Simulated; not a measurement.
**Run report: BaAlSi, geometry relaxation**

- system: BaAlSi (3 atoms in the cell)
- method: DFT r2SCAN, scalar-relativistic, plane waves, PAW, no spin polarisation

The structure derives from a Materials Project entry. Figures and captions count atoms from 1; the log counts them from 0 in places.

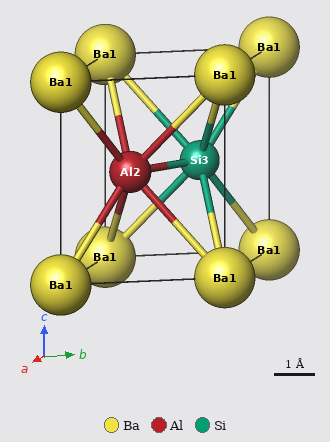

**Figure 1.** The structure as given in the input (ball-and-stick view of the cell of the calculation, seen slightly off an axis; atoms are numbered from 1 in the order of the input). Near neighbours in the crystal (not all of them lie inside the picture): Ba has 6 Al at 3.61 Å and 6 Si at 3.61 Å; Al has 6 Ba at 3.61 Å and 3 Si at 2.49 Å; Si has 3 Al at 2.49 Å and 6 Ba at 3.61 Å.

## Results in brief

| quantity | value |
| --- | --- |
| outcome | converged |
| space group (tolerance 0.01 Å) | P-6m2 (187) |
| electrons treated | 17 |
| free energy | −7145.3475 eV |
| Fermi energy | 7.561 eV |
| gap on the k-point mesh | none (metallic) |
| pressure | 0.01 GPa |
| final volume | 83.66 Å³ |
| largest force (length of the vector) at the end | under 0.001 eV/Å |
| final cell | a = 4.307 Å, b = 4.307 Å, c = 5.207 Å, α = 90.00°, β = 90.00°, γ = 120.00° |
| hardware | 2 threads of Intel Xeon @ 2.50GHz (Skylake/Cascade Lake), 189 GiB of memory available, shared host |
| wall time | 85 s (CPU time 2.7 min) |
| peak memory | 0.6 GiB |

## Input
```yaml
crystal:
  lattice:
    - [4.307614419, 0.0, 0.0]
    - [-2.1538072095, 3.7305035166, 0.0]
    - [0.0, 0.0, 5.22585497]
  atoms:
    - { symbol: Ba, position: [0.0, 0.0, 0.0] }
    - { symbol: Al, position: [0.66666667, 0.33333333, 0.5] }
    - { symbol: Si, position: [0.33333333, 0.66666667, 0.5] }
basis:
  ecutwfc: 500
kpoints:
  mp_grid: { grid: [12, 12, 8] }
hamiltonian:
  xc: r2scan
scf:
  occupations: { method: gaussian, width: 0.1 }
output:
  forces: true
  stress: true
  eigenvalues: true
  write_density: true
  write_potential: true
  elf: true
  volumetric_format: npy
relax:
  adjacent_minimum: "off"
  f_tol: 0.005
  max_steps: 80
  cell: { stress_tol: 0.05 }
```

Run as:
```bash
dft run input.yaml --threads 2 --pin off --max-ram 5120MiB --backend cpu --events-out ev --progress --plain --runs-dir out
```

## The program's output
```
Engine: dft, x86_64-unknown-linux-gnu
Pseudopotentials: kind: paw
Pseudopotential: Ba, paw, valence charge 10, recommended cutoff 500 eV (meta_gga), Ba.paw
Pseudopotential: Al, paw, valence charge 3, recommended cutoff 500 eV (meta_gga), Al.paw
Pseudopotential: Si, paw, valence charge 4, recommended cutoff 500 eV (meta_gga), Si.paw
Functional definition: r2SCAN
  parameter k0 = 0.174
  parameter k1 = 0.065
  parameter a1 = 4.9479
  exchange = r2scan_x(k0 = k0, k1 = k1, a1 = a1)
  correlation = r2scan_c
Crystal: 3 atoms, lattice volume = 83.977 Å³
Basis set: ecut = 500 eV, 2149 PW (Γ), exchange–correlation on 128×128×160 points (64 copies of the dense FFT grid, shifted against one another)
Bands: 13, of which v1, the nominal top of the filled ones, is band 9 counted from 1 (8 counted from 0)
Symmetry: 12 space group operations
Space group: P-6m2 (ITA 187), of the structure as read, at distance tolerance 4.4e-5 Å
k-points: 95 of 1152 (time reversal used)
Non-local potential: Ba, projectors of the file, l = 0: 3, l = 1: 2, l = 2: 2, l = 3: 2
Non-local potential: Al, projectors of the file, l = 0: 2, l = 1: 2, l = 2: 1
Non-local potential: Si, projectors of the file, l = 0: 2, l = 1: 2, l = 2: 2
PAW form: soft (Blöchl's): semilocal exchange-correlation on the pseudo side does not see the compensation charge
PAW frozen core: Ba, regenerated for the run's functional (the file was generated under x = pbe(κ = 0.804, μ = 0.2195149727645171), c = pbe(β = 0.06672455060314922))
PAW frozen core: Al, regenerated for the run's functional (the file was generated under x = pbe(κ = 0.804, μ = 0.2195149727645171), c = pbe(β = 0.06672455060314922))
PAW frozen core: Si, regenerated for the run's functional (the file was generated under x = pbe(κ = 0.804, μ = 0.2195149727645171), c = pbe(β = 0.06672455060314922))
PAW one-centre angular grid: Ba, 302 points (default); XC on 160 Gauss nodes
PAW one-centre angular grid: Al, 302 points (default); XC on 160 Gauss nodes
PAW one-centre angular grid: Si, 302 points (default); XC on 160 Gauss nodes
Initial density: superposition of atomic densities (neutral atoms: chi_scale 0, normalization atom), corrected by the library's trained network
Initial wavefunctions: pseudopotential atomic-orbital guess
Functional: x = r2scan, c = r2scan; τ floored in thin density (d = 2e-4 eV/Å³)
SCF iter   1: F=—  HF=-7145.279011 eV  |F-HF|=—  |Δ(HF+E_count)|=         —  Δρ=3.54e-3  dr2=1.58e-2  dr2_τ=9.87e-3  ethr=1.77e-3  ⟨swp⟩=7.1  Hψ=9193  notcnv=0
preconditioner: auto → Kerker (q_TF=auto, 2.091 Å⁻¹)  [metal: Δε(μ)=0.034 eV  Ē_g=10.503 eV  σ=0.100 eV  W_gap=0.19  n_scr=20 (ndim 8)  ℏωp=15.7 eV  f_vac=0.000  D(μ)=1.20/eV (n_scr^D=2)]
SCF iter   2: F=—  HF=-7145.347679 eV  |F-HF|=—  |Δ(HF+E_count)|=   6.87e-2  Δρ=2.22e-3  dr2=5.88e-3  dr2_τ=1.32e-4  ethr=9.30e-5  ⟨swp⟩=2.0  Hψ=3116  notcnv=0  defer=19
SCF iter   3: F=—  HF=-7145.347062 eV  |F-HF|=—  |Δ(HF+E_count)|=   6.17e-4  Δρ=4.36e-4  dr2=3.58e-4  dr2_τ=1.70e-5  ethr=3.46e-5  ⟨swp⟩=2.3  Hψ=2262  notcnv=0  defer=19
SCF iter   4: F=—  HF=-7145.347142 eV  |F-HF|=—  |Δ(HF+E_count)|=   7.98e-5  Δρ=1.66e-4  dr2=5.71e-5  dr2_τ=3.34e-7  ethr=2.11e-6  ⟨swp⟩=2.6  Hψ=2033  notcnv=0  defer=19
SCF iter   5: F=—  HF=-7145.347157 eV  |F-HF|=—  |Δ(HF+E_count)|=   1.51e-5  Δρ=5.05e-5  dr2=5.55e-6  dr2_τ=3.90e-8  ethr=3.36e-7  ⟨swp⟩=2.3  Hψ=1937  notcnv=0  defer=19
SCF iter   6: F=—  HF=-7145.347159 eV  |F-HF|=—  |Δ(HF+E_count)|=   1.90e-6  Δρ=1.77e-5  dr2=6.43e-7  dr2_τ=5.17e-9  ethr=3.26e-8  ⟨swp⟩=2.6  Hψ=1920  notcnv=0  defer=19
SCF iter   7: F=-7145.347159 eV  HF=-7145.347159 eV  |F-HF|=8.88e-9  |Δ(HF+E_count)|=   1.76e-7  Δρ=3.71e-6  dr2=1.27e-8  dr2_τ=4.05e-10  ethr=5.88e-10  ⟨swp⟩=11.0  Hψ=10521  notcnv=0
SCF 1 converged in 7 iterations: F = -7145.347159 eV  dr2 = 1.27e-8
  greatest PAW one-centre occupation: 0.948 electrons in one spin orbital (limit 2), on the Ba atom at site 0 (counted from 0), in its partial waves of l = 0
relax step   1: F+E_penalty+E_count = -7145.34715886 eV  Δ(F+E_penalty+E_count) = +0.000e0 eV  max|allowed force component| = 0.000e0 eV/Å  Δτ_max = 0.0000 Å  P = -0.154 GPa  Ω = 83.977 Å³  (7 SCF iters, dr2 threshold 1.00e-7 eV, accepted)
Crystal: 3 atoms, lattice volume = 83.658 Å³
Initial density: handed on by an earlier stage of this run
Initial wavefunctions: those handed on with the density
iter 1 solved again at ethr=1.87e-7 eV; its pass at ethr=3.10e-3 eV (dr2=3.18e-5 eV) is discarded
SCF iter   1: F=—  HF=-7145.347255 eV  |F-HF|=—  |Δ(HF+E_count)|=         —  Δρ=1.24e-4  dr2=3.22e-5  dr2_τ=2.95e-5  ethr=1.87e-7  ⟨swp⟩=2.5  Hψ=9682  notcnv=0
preconditioner: auto → Kerker (q_TF=auto, 2.092 Å⁻¹)  [metal: Δε(μ)=0.051 eV  Ē_g=10.538 eV  σ=0.100 eV  W_gap=0.28  n_scr=20 (ndim 8)  ℏωp=15.7 eV  f_vac=0.000  D(μ)=1.20/eV (n_scr^D=2)]
SCF iter   2: F=—  HF=-7145.347474 eV  |F-HF|=—  |Δ(HF+E_count)|=   2.19e-4  Δρ=7.08e-5  dr2=1.20e-5  dr2_τ=9.52e-8  ethr=1.87e-7  ⟨swp⟩=2.0  Hψ=2045  notcnv=0
SCF iter   3: F=—  HF=-7145.347471 eV  |F-HF|=—  |Δ(HF+E_count)|=   2.95e-6  Δρ=2.17e-5  dr2=9.62e-7  dr2_τ=3.40e-8  ethr=7.08e-8  ⟨swp⟩=2.2  Hψ=1622  notcnv=0
SCF iter   4: F=-7145.347471 eV  HF=-7145.347471 eV  |F-HF|=6.12e-8  |Δ(HF+E_count)|=   4.57e-7  Δρ=1.06e-5  dr2=1.26e-7  dr2_τ=4.12e-9  ethr=1.42e-9  ⟨swp⟩=10.8  Hψ=10479  notcnv=0
SCF 2 converged in 4 iterations: F = -7145.347471 eV  dr2 = 1.26e-7
relax step   2: F+E_penalty+E_count = -7145.34747108 eV  Δ(F+E_penalty+E_count) = -3.122e-4 eV  max|allowed force component| = 1.218e-16 eV/Å  Δτ_max = 0.0000 Å  P = +0.007 GPa  Ω = 83.658 Å³  energy of the carried Pulay correction = +8.963e-6 eV  (4 SCF iters, dr2 threshold 2.41e-7 eV, accepted)
Initial wavefunctions: pseudopotential atomic-orbital guess (no wavefunctions were taken with the density)
iter 1 solved again at ethr=3.84e-7 eV; its pass at ethr=3.10e-3 eV (dr2=6.53e-5 eV) is discarded
SCF iter   1: F=—  HF=-7145.347462 eV  |F-HF|=—  |Δ(HF+E_count)|=         —  Δρ=1.06e-5  dr2=1.23e-7  dr2_τ=5.27e-9  ethr=3.84e-7  ⟨swp⟩=3.2  Hψ=12701  notcnv=0
preconditioner: auto → Kerker (q_TF=auto, 2.092 Å⁻¹)  [metal: Δε(μ)=0.052 eV  Ē_g=10.537 eV  σ=0.100 eV  W_gap=0.29  n_scr=20 (ndim 8)  ℏωp=15.7 eV  f_vac=0.000  D(μ)=1.20/eV (n_scr^D=2)]
SCF iter   2: F=—  HF=-7145.347461 eV  |F-HF|=—  |Δ(HF+E_count)|=   1.19e-6  Δρ=7.26e-6  dr2=6.88e-8  dr2_τ=1.64e-9  ethr=7.21e-10  ⟨swp⟩=2.1  Hψ=1966  notcnv=0
SCF iter   3: F=—  HF=-7145.347461 eV  |F-HF|=—  |Δ(HF+E_count)|=   3.05e-8  Δρ=1.33e-6  dr2=2.85e-9  dr2_τ=1.00e-10  ethr=4.05e-10  ⟨swp⟩=2.1  Hψ=1880  notcnv=0
SCF iter   4: F=—  HF=-7145.347461 eV  |F-HF|=—  |Δ(HF+E_count)|=  4.25e-10  Δρ=3.79e-7  dr2=3.91e-10  dr2_τ=1.11e-11  ethr=1.68e-11  ⟨swp⟩=2.8  Hψ=2053  notcnv=0
SCF iter   5: F=-7145.347461 eV  HF=-7145.347461 eV  |F-HF|=1.82e-12  |Δ(HF+E_count)|=  9.09e-12  Δρ=1.22e-7  dr2=1.86e-11  dr2_τ=2.91e-13  ethr=1.00e-12  ⟨swp⟩=4.4  Hψ=6014  notcnv=0
SCF 3 converged in 5 iterations: F = -7145.347461 eV  dr2 = 1.86e-11
relax step   3: F+E_penalty+E_count = -7145.34746088 eV  Δ(F+E_penalty+E_count) = +1.020e-5 eV  max|allowed force component| = 1.218e-16 eV/Å  Δτ_max = 0.0000 Å  P = +0.007 GPa  Ω = 83.658 Å³  stress off target by 1.17e-2 GPa  SCF on the basis re-selected at this cell (its energy is not comparable with the rows above)  (5 SCF iters)
```

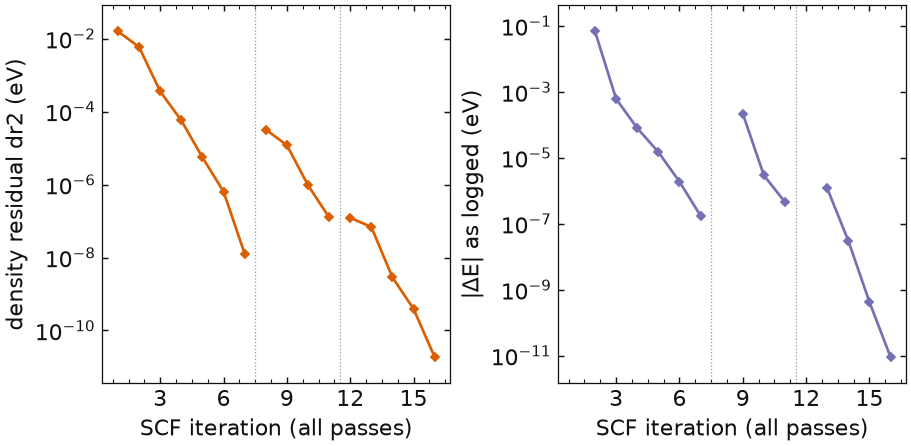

**Figure 2.** Convergence of the self-consistent field: density residual dr2 and size of the energy change against the SCF iteration. The dotted lines part the SCF passes of the relaxation: geometry steps, rejected trials and re-solves on a re-selected basis. The passes take 7, 4 and 5 iterations.

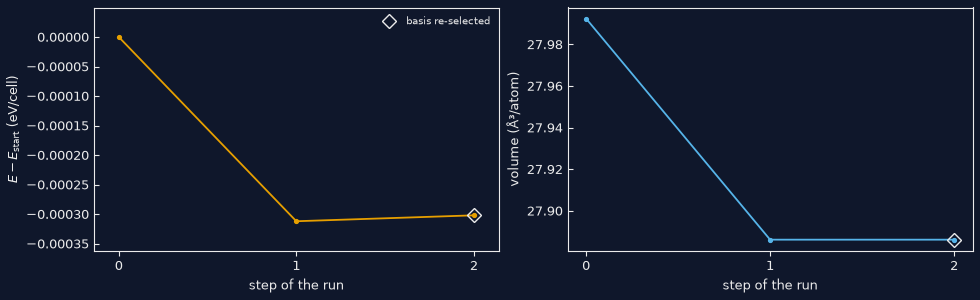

**Figure 3.** Progress of the relaxation, step by step (the first geometry is step 0 here and step 1 in the log). Over 1 geometry step the energy falls by 0.3 meV per cell of the calculation. All forces vanish by symmetry, so only the cell relaxes. The pressure goes from −0.15 to 0.01 GPa. The atoms keep their places relative to the cell (all moves are under 0.005 Å). Cell: a = b 4.308 → 4.307 Å (0.0 %), c 5.226 → 5.207 Å (−0.4 %). Volume −0.4 %. Distances before and after: Ba1–Si3 3.607 → 3.600 Å, Ba1–Al2 3.607 → 3.600 Å. The space group stays P-6m2 (No. 187). A last SCF at the same geometry on a re-selected plane-wave basis shifts the energy by +0.0 meV per cell of the calculation. (Atoms are counted from 1 in the order of the input.)

```
basis re-selected at this cell: Δ(F+E_penalty+E_count) = +1.020e-5 eV, ΔP = +0.000 GPa vs the last step (what re-selecting the basis moved, of the pressure what is left beyond the Pulay correction that the steps carried, after the strain that the cell walked since its last selection, with what the two solves' SCF thresholds leave and, on support functions, any second-order correction that the steps lacked; it is no measure of the basis error at this ecutwfc). This SCF's stress stands 1.17e-2 GPa from its target on what of the cell is left free (relax.cell.stress_tol is 5.00e-2 GPa) and its largest allowed force component is 1.22e-16 eV/Å (relax.f_tol is 5.00e-3 eV/Å): within both
SCF converged after 5 iterations
Free energy (F): -7145.347461 eV
Harris-Foulkes:  -7145.347461 eV  (|F-HF|=1.82e-12)
Internal energy: -7145.341475 eV  (E = F + TS)
E sigma→0 (E₀):  -7145.344468 eV
Entropy (-TS):   -0.005986 eV (-1.995 meV/atom)
Fermi energy:    7.560546 eV
--- Per-component energies (eV) ---
  E_band       = -47.057475
  E_kinetic    = 230.701634
  E_local      = -313.802655  (includes V_loc(G=0)·N_el)
  E_nonlocal   = 90.543165
  E_hartree    = 101.711436
  E_xc         = -244.480932
  E_vxc        = -226.712836  (∫ρ·V_xc dr)
  E_paw        = -6244.288390  (= ΣΔE_a)
  E_vpaw       = -41.239238  (= ΣTr[D̂ρ^β])
  E_aug_tail   = 0.000003  (compensation charges beyond the density's cutoff)
  E_vtau       = 10.029596  (kinetic-family band-sum trace: ∫τ·v_τ [+ j·A + Jᵃ·Aᵃ] dr)
  E_ewald      = -765.659612
  E_core_change = -0.066125  (= ΣΔE_core)
  E_smearing   = -0.005986  (= −TS)
  E_closure    = 0.000000  (closes the sum)
  Σ components = -7145.347461   (vs F -7145.347461, Δ=0.00e0)
--- Forces (eV/Å), atoms counted from 1 ---
  atom   1  Ba    -0.00000000     0.00000000    -0.00000000
  atom   2  Al     0.00000000    -0.00000000     0.00000000
  atom   3  Si     0.00000000     0.00000000    -0.00000000
  max |Σ_I F_I| component: 7.86e-17 eV/Å
--- Stress (GPa, compression-positive) ---
        0.011735      -0.000000      -0.000000
       -0.000000       0.011735       0.000000
       -0.000000       0.000000      -0.001477
  P = ⅓ Tr σ = 0.0073 GPa (0.073 kbar)
--- Band table (eV; the first three rows and the last of 95) ---
  k-point 0: bands = ["-21.3140", "-6.2536", "-5.9285", "-5.9285", "-2.2281", "5.8449", "6.2787", "6.2787", "7.3071", "8.5109", "10.2248", "10.2248", "11.6235"]
  k-point 1: bands = ["-21.3135", "-6.2965", "-5.9273", "-5.9273", "-2.1205", "5.3971", "6.3102", "6.3102", "7.7649", "8.5804", "9.9204", "9.9204", "11.2448"]
  k-point 2: bands = ["-21.3123", "-6.3943", "-5.9243", "-5.9243", "-1.8550", "4.6784", "6.3907", "6.3907", "8.5221", "8.8065", "9.4741", "9.4741", "10.6361"]
  k-point 94: bands = ["-21.2564", "-6.3108", "-6.3060", "-6.2097", "-0.3727", "1.5718", "4.3618", "6.4082", "7.2337", "10.5583", "11.5265", "12.1182", "12.3848"]
--- Relaxed structure (2 steps of the walk, 2 accepted, 1 SCFs on fresh bases) ---
  F+E_penalty+E_count = -7145.34746088 eV   max|allowed force component| = 1.218e-16 eV/Å   (the final SCF, on the basis selected at the relaxed cell)
  cell:  # Å, volume = 83.6584 Å³
    - [4.307356829447643, 0.0, 0.0]
    - [-2.1536784147238217, 3.730280437466055, 0.0]
    - [0.0, 0.0, 5.206633748858485]
  atoms:
    - { symbol: Ba, position: [-3.489111975264317e-36, -5.736282383648455e-36, 0.0] }
    - { symbol: Al, position: [0.6666666666666665, 0.33333333333333326, 0.5] }
    - { symbol: Si, position: [0.33333333333333326, 0.6666666666666665, 0.5] }
```

## Trajectory as extended XYZ (Å, eV, eV/Å), 3 frames, from step=1 to step=3
```
3
Lattice="4.3076 0.0000 0.0000 -2.1538 3.7305 0.0000 0.0000 0.0000 5.2259" Properties=species:S:1:pos:R:3:forces:R:3 step=1 energy=-7145.34716 pressure_GPa=-0.15
Ba    0.0000    0.0000    0.0000    0.0000   0.0000   0.0000
Al    2.1538    1.2435    2.6129    0.0000   0.0000   0.0000
Si    0.0000    2.4870    2.6129    0.0000   0.0000   0.0000
3
Lattice="4.3074 0.0000 0.0000 -2.1537 3.7303 0.0000 0.0000 0.0000 5.2066" Properties=species:S:1:pos:R:3:forces:R:3 step=2 energy=-7145.34747 pressure_GPa=0.01
Ba    0.0000    0.0000    0.0000    0.0000   0.0000   0.0000
Al    2.1537    1.2434    2.6033    0.0000   0.0000   0.0000
Si    0.0000    2.4869    2.6033    0.0000   0.0000   0.0000
3
Lattice="4.3074 0.0000 0.0000 -2.1537 3.7303 0.0000 0.0000 0.0000 5.2066" Properties=species:S:1:pos:R:3:forces:R:3 step=3 energy=-7145.34746 pressure_GPa=0.01
Ba    0.0000    0.0000    0.0000    0.0000   0.0000   0.0000
Al    2.1537    1.2434    2.6033    0.0000   0.0000   0.0000
Si    0.0000    2.4869    2.6033    0.0000   0.0000   0.0000
```

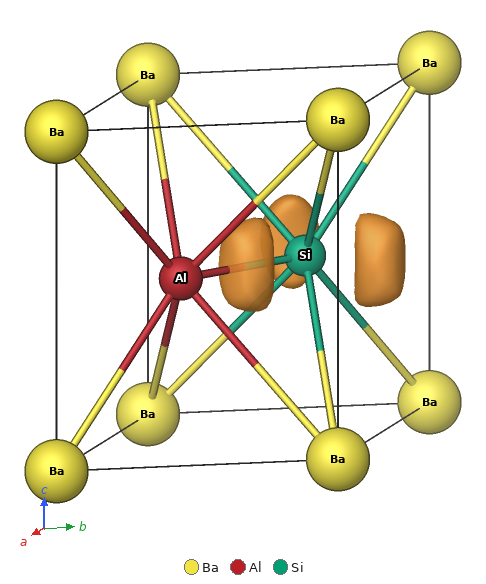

**Figure 4.** Isosurface of the electron localisation function at 0.85 (orange), seen slightly off an axis. Only the valence region is drawn (cores and ρ < 0.01 e/Å³ removed). Sticks mark near contacts. The outline is the cell set on symmetry axes. Along the contacts the grid gives the following. Al–Si (2.49 Å): the ELF peaks at about 0.90 between the atoms, which marks a shared electron pair. Ba–Al (3.60 Å): the ELF peaks at about 0.55 in the valence shell of Al, 1.1 Å from its nucleus, and drops to about 0.10 between the two atoms (no localised pair between them). Core electrons are frozen (PAW), so the fields are smoothed inside the atomic spheres.

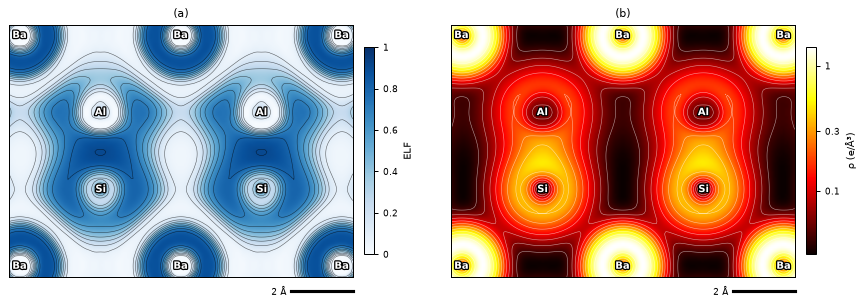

**Figure 5.** (a) ELF; (b) valence electron density on the (110) plane of the conventional cell. Ba–Al (3.60 Å): ρ at the midpoint is about 0.08 e/Å³; the ELF peaks at about 0.55 in the valence shell of Al, 1.1 Å from its nucleus, and drops to about 0.10 between the two atoms (no localised pair between them). Ba–Si (3.60 Å): the density is about 0.09 e/Å³ at the midpoint; the ELF peaks at about 0.75 in the valence shell of Si, 1.0 Å from its nucleus, and drops to about 0.10 between the two atoms; no shared pair; the contact is polar. Away from the nuclei the density in this plane falls to 0.03 e/Å³ at its lowest. The strong features right at Ba lie inside the PAW spheres (semicore, d or f shells) and say nothing about bonding.
